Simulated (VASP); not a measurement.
# Band-edge properties of CdTe, part 2 of 7

The runs below take CdTe at its given cell and follow the band edges through several levels. The start is a cell from a database of measured crystal structures.

VASP 6.6.1, plane waves and PAW; the level of theory is named at each step.

So far, least gap on mesh and path (eV): step 3 (bands on a dense mesh) 0.759.

The database entry behind the starting cell differs from later determinations by our own check (an axis about 1.1 % short against later determinations), so it need not match the best structure at ambient conditions.

## Step 4: Effective masses

Level of this step: PBEsol; plane waves and PAW (Cd, Te) (VASP).

Masses follow from the curvature at each edge; two step lengths test the parabola and the numerical noise.

File INCAR:

```
SYSTEM = CdTe
PREC = Accurate
ENCUT = 400
EDIFF = 1E-08
NELM = 100
ISMEAR = 0
SIGMA = 0.02
LREAL = .FALSE.
ALGO = Normal
GGA = PS
NBANDS = 15
LORBIT = 11
LWAVE = .FALSE.
LCHARG = .FALSE.
KPAR = 4
```

File POSCAR:

```
CdTe
1.0
    0.0000000000      3.2050000000      3.2050000000
    3.2050000000      0.0000000000      3.2050000000
    3.2050000000      3.2050000000      0.0000000000
Cd Te
1 1
Direct
    0.0000000000      0.0000000000      0.0000000000
    0.7500000000      0.7500000000      0.7500000000
```

File KPOINTS:

```
Automatic mesh
0
Gamma
8 8 8
0 0 0
```

File KPOINTS_OPT:

```
points round the band edges
26
Reciprocal
  0.0000000000   0.0000000000   0.0000000000 1
  0.0000000000   0.0000000000   0.0000000000 1
  0.0000000000  -0.0040807327  -0.0040807327 1
 -0.0000000000   0.0040807327   0.0040807327 1
 -0.0040807327   0.0000000000  -0.0040807327 1
  0.0040807327   0.0000000000   0.0040807327 1
 -0.0040807327  -0.0040807327   0.0000000000 1
  0.0040807327   0.0040807327   0.0000000000 1
  0.0000000000  -0.0153027478  -0.0153027478 1
 -0.0000000000   0.0153027478   0.0153027478 1
 -0.0153027478   0.0000000000  -0.0153027478 1
  0.0153027478   0.0000000000   0.0153027478 1
 -0.0153027478  -0.0153027478   0.0000000000 1
  0.0153027478   0.0153027478   0.0000000000 1
  0.0000000000  -0.0040807327  -0.0040807327 1
 -0.0000000000   0.0040807327   0.0040807327 1
 -0.0040807327   0.0000000000  -0.0040807327 1
  0.0040807327   0.0000000000   0.0040807327 1
 -0.0040807327  -0.0040807327   0.0000000000 1
  0.0040807327   0.0040807327   0.0000000000 1
  0.0000000000  -0.0153027478  -0.0153027478 1
 -0.0000000000   0.0153027478   0.0153027478 1
 -0.0153027478   0.0000000000  -0.0153027478 1
  0.0153027478   0.0000000000   0.0153027478 1
 -0.0153027478  -0.0153027478   0.0000000000 1
  0.0153027478   0.0153027478   0.0000000000 1
```

PAW data sets: Cd and Te (PBE family, release 64).

Run with:

```
> mpirun -np 4 vasp_std
```

What it wrote:

```text
[... set-up lines as in an earlier step ...]
 entering main loop
       N       E                     dE             d eps       ncg     rms          rms(c)
[... 12 cycles as in an earlier step ...]
DAV:  13    -0.547272539164E+01    0.15446E-06   -0.52177E-07  1136   0.379E-03    0.123E-02
DAV:  14    -0.547272528415E+01    0.10749E-06   -0.54950E-07   913   0.551E-03    0.424E-03
DAV:  15    -0.547272527406E+01    0.10092E-07   -0.55197E-08  1080   0.216E-03    0.277E-03
DAV:  16    -0.547272531524E+01   -0.41176E-07   -0.28097E-09   554   0.315E-04    0.151E-03
DAV:  17    -0.547272533256E+01   -0.17322E-07   -0.22102E-09   512   0.368E-04    0.409E-04
DAV:  18    -0.547272533675E+01   -0.41878E-08   -0.34908E-10   456   0.107E-04
   1 F= -.54727253E+01 E0= -.54727253E+01  d E =-.116043E-11
 Start KPOINTS_OPT (optional k-point list driver)
k-point batch [1-26\26]
       N       E                     dE             ncg
DAV:   1     0.105887827116E+04    0.17504E+03      788
DAV:   2    -0.140157090522E+04   -0.24604E+04      857
DAV:   3    -0.150205481257E+04   -0.10048E+03      850
DAV:   4    -0.150294504949E+04   -0.89024E+00     1260
DAV:   5    -0.150294848670E+04   -0.34372E-02      990
DAV:   6    -0.150294858156E+04   -0.94867E-04     1317
DAV:   7    -0.150294858193E+04   -0.36181E-06     1018
DAV:   8    -0.150294858193E+04   -0.59679E-08      931
```

It took 8.4 s on 4 MPI ranks of Intel Xeon Platinum 8488C (Sapphire Rapids), shared host; peak memory 0.71 GiB.

From OUTCAR (step 4):

```text
The static configuration has the point symmetry T_d .

 Found     29 irreducible k-points:

   NELECT =      18.0000    total number of electrons

 E-fermi :   2.6033

 k-point     1 :       0.0000    0.0000    0.0000
  band No.  band energies     occupation
    ...
      5      -5.5676      2.00000
      6      -5.5676      2.00000
      7       2.5188      2.00000
      8       2.5188      2.00000
      9       2.5188      2.00000
     10       3.2780      0.00000
     11       7.0378      0.00000
     12       7.0378      0.00000
     13       7.0378      0.00000
     14       9.8580      0.00000
    ...

 k-point     2 :       0.1250    0.0000    0.0000
  band No.  band energies     occupation
    ...
      5      -5.5683      2.00000
      6      -5.5683      2.00000
      7       1.2371      2.00000
      8       2.3690      2.00000
      9       2.3690      2.00000
     10       4.1754      0.00000
     11       7.0259      0.00000
     12       7.2616      0.00000
     13       7.2616      0.00000
     14      10.6302      0.00000
    ...

  Total        0.6368439      0.6368439      0.6368439     -0.0000000      0.0000000     -0.0000000
  in kB       15.4963516     15.4963516     15.4963516     -0.0000000      0.0000000     -0.0000000
  external PRESSURE =      15.4963516 kB  Pullay stress =       0.0000000 kB

 POSITION                                       TOTAL-FORCE (eV/Angst)
 -----------------------------------------------------------------------------------
      0.00000      0.00000      0.00000         0.000000      0.000000      0.000000
      4.80750      4.80750      4.80750        -0.000000     -0.000000     -0.000000
 -----------------------------------------------------------------------------------
    total drift:                                0.000001      0.000001      0.000001

  FREE ENERGIE OF THE ION-ELECTRON SYSTEM (eV)
  ---------------------------------------------------
  free  energy   TOTEN  =        -5.4727253367 eV

  energy  without entropy=       -5.4727253367  energy(sigma->0) =       -5.47272534

 total charge
# of ion       s       p       d       tot
------------------------------------------
    1        0.480   0.339   9.523  10.342
    2        1.351   2.063   0.024   3.437
--------------------------------------------------
tot          1.831   2.402   9.547  13.779

[... 8 parts as in an earlier step ...]

[... 5 further parts left out ...]
```

This step gave:

```yaml
scf_cycles: 18
bands: 15
irreducible_k_points: 29
free_energy_toten: -5.473 eV
fermi_energy: 2.603 eV
pressure: 1.550 GPa
```

Central differences; holes have negative curvature. Effective masses along the Cartesian axes:

```tsv
edge	band from the gap	direction	step (Å⁻¹)	mass (electron masses)
VBM	-1	x	0.008	-0.4773
VBM	-2	x	0.008	-0.4773
VBM	-3	x	0.008	-0.06179
VBM	-1	y	0.008	-0.4773
VBM	-2	y	0.008	-0.4773
VBM	-3	y	0.008	-0.06179
VBM	-1	z	0.008	-0.4773
VBM	-2	z	0.008	-0.4773
VBM	-3	z	0.008	-0.06179
VBM	-1	x	0.03	-0.4786
VBM	-2	x	0.03	-0.4786
VBM	-3	x	0.03	-0.06579
VBM	-1	y	0.03	-0.4786
VBM	-2	y	0.03	-0.4786
VBM	-3	y	0.03	-0.06579
VBM	-1	z	0.03	-0.4786
VBM	-2	z	0.03	-0.4786
VBM	-3	z	0.03	-0.06579
CBM	1	x	0.008	0.0608
CBM	1	y	0.008	0.0608
CBM	1	z	0.008	0.0608
CBM	1	x	0.03	0.06468
CBM	1	y	0.03	0.06468
CBM	1	z	0.03	0.06468
```

At 1.5 GPa the cell is away from the equilibrium volume of this level: left free, it would expand.

## Step 5: Bands with spin-orbit coupling

This step: PBEsol, spin-orbit coupling; plane waves and PAW (Cd, Te) (VASP 6.6.1).

Spin-orbit coupling can split and shift the band edges, more so for heavy elements, so the bands are solved again with spinors.

File INCAR:

```
SYSTEM = CdTe
PREC = Accurate
ENCUT = 400
EDIFF = 1E-06
NELM = 100
ISMEAR = 0
SIGMA = 0.02
LREAL = .FALSE.
ALGO = Normal
GGA = PS
LNONCOLLINEAR = .TRUE.
MAGMOM = 0 0 0 0 0 0
NBANDS = 30
GGA_COMPAT = .FALSE.
LASPH = .TRUE.
LSORBIT = .TRUE.
LORBIT = 11
LWAVE = .FALSE.
LCHARG = .FALSE.
KPAR = 4
ISIF = 2
```

POSCAR is that of step 4.

KPOINTS is that of step 4.

File KPOINTS_OPT:

```
Line mode
16
Line-mode
Reciprocal
  0.00000000   0.00000000   0.00000000 GAMMA
  0.50000000   0.00000000   0.50000000 X

  0.50000000   0.00000000   0.50000000 X
  0.50000000   0.25000000   0.75000000 W

  0.50000000   0.25000000   0.75000000 W
  0.37500000   0.37500000   0.75000000 K

  0.37500000   0.37500000   0.75000000 K
  0.00000000   0.00000000   0.00000000 GAMMA

  0.00000000   0.00000000   0.00000000 GAMMA
  0.50000000   0.50000000   0.50000000 L

  0.50000000   0.50000000   0.50000000 L
  0.62500000   0.25000000   0.62500000 U

  0.62500000   0.25000000   0.62500000 U
  0.50000000   0.25000000   0.75000000 W

  0.50000000   0.25000000   0.75000000 W
  0.50000000   0.50000000   0.50000000 L

  0.50000000   0.50000000   0.50000000 L
  0.37500000   0.37500000   0.75000000 K

  0.62500000   0.25000000   0.62500000 U
  0.50000000   0.00000000   0.50000000 X
```

Run with:

```
> mpirun -np 4 vasp_ncl
```

What it wrote:

```text
[... set-up lines as in an earlier step ...]
 entering main loop
       N       E                     dE             d eps       ncg     rms          rms(c)
DAV:   1     0.963497678571E+02    0.96350E+02   -0.70156E+03  2596   0.850E+02
DAV:   2    -0.146857052272E+01   -0.97818E+02   -0.94324E+02  2876   0.241E+02
DAV:   3    -0.580548321726E+01   -0.43369E+01   -0.43129E+01  3056   0.522E+01
DAV:   4    -0.585855489292E+01   -0.53072E-01   -0.53061E-01  3214   0.498E+00
DAV:   5    -0.585916134774E+01   -0.60645E-03   -0.60645E-03  3010   0.526E-01    0.650E+00
DAV:   6    -0.561809217759E+01    0.24107E+00   -0.42296E-01  2772   0.918E+00    0.506E+00
DAV:   7    -0.560138283653E+01    0.16709E-01   -0.13148E-01  2868   0.240E+00    0.251E+00
DAV:   8    -0.560028265633E+01    0.11002E-02   -0.89035E-03  2874   0.984E-01    0.107E+00
DAV:   9    -0.560008637349E+01    0.19628E-03   -0.42880E-04  2976   0.207E-01    0.330E-01
DAV:  10    -0.560013363098E+01   -0.47257E-04   -0.32982E-04  2874   0.181E-01    0.610E-02
DAV:  11    -0.560014389856E+01   -0.10268E-04   -0.29371E-05  2972   0.675E-02    0.265E-02
DAV:  12    -0.560015507736E+01   -0.11179E-04   -0.18653E-05  3002   0.313E-02    0.207E-02
DAV:  13    -0.560015489392E+01    0.18344E-06   -0.76804E-07  2424   0.113E-02
   1 F= -.56001549E+01 E0= -.56001549E+01  d E =-.263191E-21  mag=    -0.0000    -0.0000     0.0000
 Start KPOINTS_OPT (optional k-point list driver)
k-point batch [1-43\160]
       N       E                     dE             ncg
DAV:   1     0.118780573109E+04   -0.15702E+05     2612
DAV:   2    -0.293368719437E+04   -0.41215E+04     2852
DAV:   3    -0.310693909594E+04   -0.17325E+03     3124
DAV:   4    -0.310910141307E+04   -0.21623E+01     3280
DAV:   5    -0.310912091826E+04   -0.19505E-01     3044
DAV:   6    -0.310912140360E+04   -0.48534E-03     3340
DAV:   7    -0.310912141528E+04   -0.11675E-04     2770
DAV:   8    -0.310912141562E+04   -0.34359E-06     2134
[...]
k-point batch [130-160\160]
       N       E                     dE             ncg
DAV:   1     0.595957102856E+04   -0.13685E+05     1860
DAV:   2     0.294445946383E+04   -0.30151E+04     2116
DAV:   3     0.281894634999E+04   -0.12551E+03     2232
DAV:   4     0.281755152432E+04   -0.13948E+01     2304
DAV:   5     0.281753957278E+04   -0.11952E-01     2224
DAV:   6     0.281753930428E+04   -0.26850E-03     2324
DAV:   7     0.281753929790E+04   -0.63791E-05     1964
DAV:   8     0.281753929772E+04   -0.18083E-06     1434
```

It took 78 s on 4 MPI ranks; peak memory 1.4 GiB.

Parts of OUTCAR (step 5):

```text
   k-points           NKPTS =     43   k-points in BZ     NKDIM =     43   number of bands    NBANDS=     30

   NELECT =      18.0000    total number of electrons

 E-fermi :   2.9184

 k-point     1 :       0.0000    0.0000    0.0000
  band No.  band energies     occupation
    ...
     14       1.9536      1.00000
     15       2.7925      1.00000
     16       2.7925      1.00000
     17       2.7925      1.00000
     18       2.7925      1.00000
     19       3.2804      0.00000
     20       3.2804      0.00000
     21       6.8074      0.00000
     22       6.8074      0.00000
     23       7.1448      0.00000
    ...

  Total        0.6483295      0.6483295      0.6483295      0.0000000      0.0000000     -0.0000000
  in kB       15.7758323     15.7758323     15.7758323      0.0000000      0.0000000     -0.0000000
  external PRESSURE =      15.7758323 kB  Pullay stress =       0.0000000 kB

 POSITION                                       TOTAL-FORCE (eV/Angst)
 -----------------------------------------------------------------------------------
      0.00000      0.00000      0.00000        -0.000000     -0.000000     -0.000000
      4.80750      4.80750      4.80750         0.000000      0.000000      0.000000
 -----------------------------------------------------------------------------------
    total drift:                               -0.000000     -0.000000     -0.000000

  FREE ENERGIE OF THE ION-ELECTRON SYSTEM (eV)
  ---------------------------------------------------
  free  energy   TOTEN  =        -5.6001548939 eV

  energy  without entropy=       -5.6001548939  energy(sigma->0) =       -5.60015489

 Spin-Orbit-Coupling matrix elements
 Ion:    1  E_soc:     -0.0623796
 Ion:    2  E_soc:     -0.1939023

 magnetization (x)
# of ion       s       p       d       tot
------------------------------------------
    1       -0.000  -0.000  -0.000  -0.000
    2        0.000   0.000   0.000   0.000
--------------------------------------------------
tot         -0.000  -0.000  -0.000  -0.000

 magnetization (y)
# of ion       s       p       d       tot
------------------------------------------
    1        0.000   0.000  -0.000   0.000
    2        0.000   0.000   0.000   0.000
--------------------------------------------------
tot          0.000   0.000  -0.000   0.000

 magnetization (z)
# of ion       s       p       d       tot
------------------------------------------
    1        0.000   0.000  -0.000   0.000
    2        0.000   0.000   0.000   0.000
--------------------------------------------------
tot          0.000   0.000  -0.000   0.000

[... 6 parts as in an earlier step ...]

[... 10 further parts left out ...]
```

LASPH is switched on together with spin-orbit coupling, so the change from the scalar run holds both.

Numbers from this step:

```yaml
scf_cycles: 13
bands: 30
irreducible_k_points: 43
free_energy_toten: -5.600 eV
fermi_energy: 2.918 eV
pressure: 1.578 GPa
least_gap_on_mesh_and_path: 0.4875 eV
least_direct_gap_on_mesh_and_path: 0.4875 eV
```

The spin moment in the PAW sphere vanishes on all atoms.

On-site spin-orbit energy by atom:

```tsv
atom	on-site spin-orbit energy (eV)
Cd1	-0.062
Te2	-0.194
```

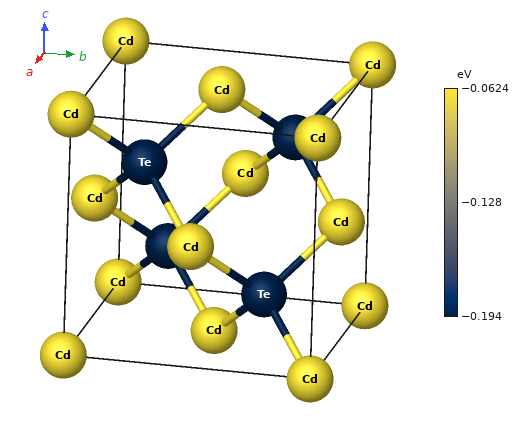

Atoms coloured by on-site spin-orbit energy. Bonds to atoms that aren't drawn are left out. Some periodic images of atoms are drawn too.

The electronic bands at the labelled points (eV, zero at the valence-band top; v1 is the highest filled band, c1 the lowest empty one):

```tsv
point	v4	v3	v2	v1	c1	c2	c3	c4
Γ	0.00	0.00	0.00	0.00	0.49	0.49	4.01	4.01
X	-2.45	-2.45	-2.12	-2.12	2.14	2.14	2.31	2.31
W	-3.05	-2.62	-2.61	-2.59	3.83	4.23	4.29	4.36
K	-3.19	-2.92	-1.94	-1.91	2.49	2.51	4.12	4.31
Γ	0.00	0.00	0.00	0.00	0.49	0.49	4.01	4.01
L	-1.37	-1.37	-0.86	-0.86	1.49	1.49	4.77	4.77
U	-3.19	-2.92	-1.94	-1.91	2.49	2.51	4.12	4.31
W	-3.05	-2.62	-2.61	-2.59	3.83	4.23	4.29	4.36
L	-1.37	-1.37	-0.86	-0.86	1.49	1.49	4.77	4.77
K	-3.19	-2.92	-1.94	-1.91	2.49	2.51	4.12	4.31
jump to U	-3.19	-2.92	-1.94	-1.91	2.49	2.51	4.12	4.31
X	-2.45	-2.45	-2.12	-2.12	2.14	2.14	2.31	2.31
```

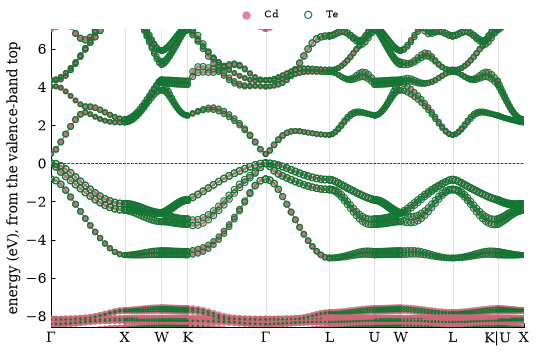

Electronic bands along the path; dots are coloured as in the legend, and their area grows with the weight.

(Part 2 of 7 ends here.)

[Lines on the potential files, build, host, timing and source positions are cut from VASP's logs without a mark.]

[Logs are printed without paths, hosts, clocks, repeated set-up lines and the standing remarks that a program may print on its own settings, such as how far it seeks lower states.]

[Hosts, paths, dates, database ids (printed as entryN), source tags and the programs' standing remarks are cut or masked in the printed files.]

[In band tables of VASP the shares of atoms and orbitals are scaled to a sum of 1 inside the atoms' spheres.]
